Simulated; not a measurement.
# W: Eliashberg function

Tungsten (W) in the cubic space group Im3̄m; a = 3.184 Å. Computed with PBE: phonons by linear response on 6 × 6 × 6 wavevectors.

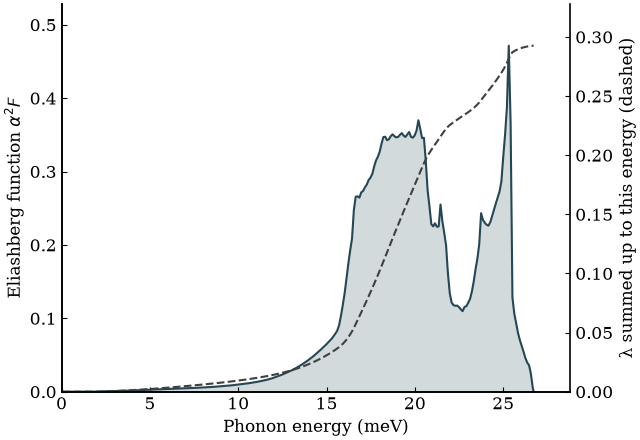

α²F counts the phonons at each energy, weighted by how strongly they scatter electrons at the Fermi level; λ is twice the integral of α²F(ω)/ω. The dashed line ends at λ = 0.29. Phonons under 19.2 meV supply half of it. The logarithmic mean of the phonon energies, weighted by the coupling, is 18.6 meV.

Spin–orbit coupling is left out; with W in the crystal it can change these values noticeably.

The run (DFPT phonons and electron-phonon coupling, PBE, W, 1 atom, k-mesh 12×12×12, cutoff 843.6 eV, q-mesh 6×6×6) took 3.9 min on 16 threads of Arm Neoverse V2, shared host.
